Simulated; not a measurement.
# Atoms in LiGaI₄

LiGaI₄ in the monoclinic space group P2₁/c; a = 7.963 Å, b = 7.387 Å, c = 14.626 Å and β = 92.7°. This is the relaxed structure, by PBEsol.

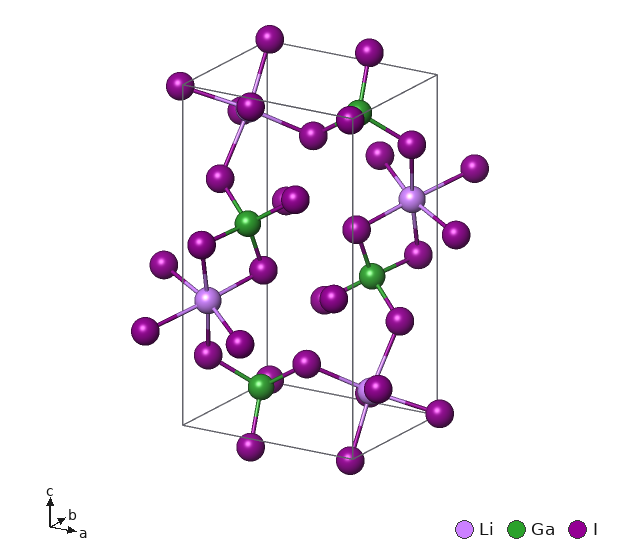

Thin lines mark the conventional cell. Atoms beyond the cell are drawn where they complete the neighbours of those inside.

## Questions

1. By how many I atoms is Li surrounded, and in which shape?
2. How many I atoms surround each Ga, and how are they arranged?

## Answers

1. Six I, at the corners of a distorted octahedron, 2.85–3.12 Å away.
2. Four I, at the corners of a tetrahedron, 2.54–2.59 Å away.

Whether LiGaI₄ takes this structure at room conditions isn't tested here.

Run time: 7.8 min on 4 threads of Arm Neoverse V1, shared host (cell relaxation, PBEsol, LiGaI4, 24 atoms, k-mesh 4×4×2, cutoff 420 eV).
